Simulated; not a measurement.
# Formation energy of Au_Al in AlP

Au on an Al site (Au_Al) in AlP (F4̄3m), in a supercell of 54 atoms, by r²SCAN. Formation energies are given with chemical potentials of the pure elements. For Al that is the Al-rich limit. Other conditions shift all charge states alike, by an amount that depends on the compounds of Au too. Each straight piece belongs to one charge state, whose charge is the slope; dots mark the transition levels.

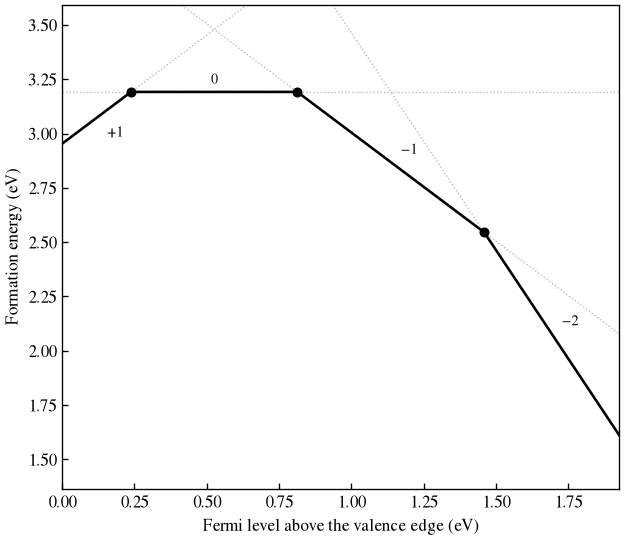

From the valence edge to the conduction edge the lowest charge state goes +1 → 0 → −1 → −2. The transition levels are ε(+1/0) = 0.24 eV, ε(0/−1) = 0.81 eV and ε(−1/−2) = 1.46 eV above the valence edge.

Charge states from +1 to −2 were run. The corrections for finite cell size reach 0.34 eV. The gap is 1.92 eV in r²SCAN, as a rule still less than the measured one. The chemical potential of Au is that of the pure element; where a compound with the host's elements holds it more firmly, the true limit is lower, which raises all these energies alike and leaves the levels alone.

Unless a measurement is named, the values are calculated.

Measured cost of this study's runs, whether or not they are used above, all on 4 threads of Intel Xeon Platinum 8259CL at 2.50GHz (Skylake/Cascade Lake), shared host:

| run | level | formula | atoms | charge | k-mesh | cutoff | runs | wall time |
| --- | --- | --- | --- | --- | --- | --- | --- | --- |
| relaxation of atoms | r2SCAN | Al26P27Au | 54 | -2 | 2×2×2 | 500 eV | 1 | 3.3 min |
| relaxation of atoms | r2SCAN, spin-polarised | Al26P27Au | 54 | -1 | 2×2×2 | 500 eV | 1 | 9.1 min |
| relaxation of atoms | r2SCAN | Al26P27Au | 54 | 0 | 2×2×2 | 500 eV | 1 | 5.2 min |
| relaxation of atoms | r2SCAN, spin-polarised | Al26P27Au | 54 | 0 | 2×2×2 | 500 eV | 1 | 7.9 min |
| relaxation of atoms | r2SCAN, spin-polarised | Al26P27Au | 54 | +1 | 2×2×2 | 500 eV | 2 | 7.4 to 7.5 min each |
| relaxation of atoms | r2SCAN | AlP | 2 | 0 | 6×6×6 | 500 eV | 1 | 2.1 s |
| SCF, from a saved state | r2SCAN | Al26P27Au | 54 | -2 | 2×2×2 | 500 eV | 1 | 41 s |
| SCF, from a saved state | r2SCAN | Al26P27Au | 54 | 0 | 2×2×2 | 500 eV | 5 | 76 to 98 s each |
| SCF and fields at the nuclei, from a saved state | r2SCAN, spin-polarised | Al26P27Au | 54 | -1 | 2×2×2 | 500 eV | 1 | 90 s |
| SCF and fields at the nuclei, from a saved state | r2SCAN, spin-polarised | Al26P27Au | 54 | 0 | 2×2×2 | 500 eV | 1 | 1.7 min |
| SCF and fields at the nuclei, from a saved state | r2SCAN, spin-polarised | Al26P27Au | 54 | +1 | 2×2×2 | 500 eV | 2 | 85 s to 2.9 min each |
| SCF and bands | r2SCAN | AlP | 2 | 0 | 6×6×6 | 500 eV | 1 | 2.7 s |
| place-levels (post-processing) | r2SCAN | Al26P27Au | 54 | 0 | – | – | 1 | 0.78 s |

Each time is that of one step. Some steps read the files of earlier runs, which need not all be listed here.
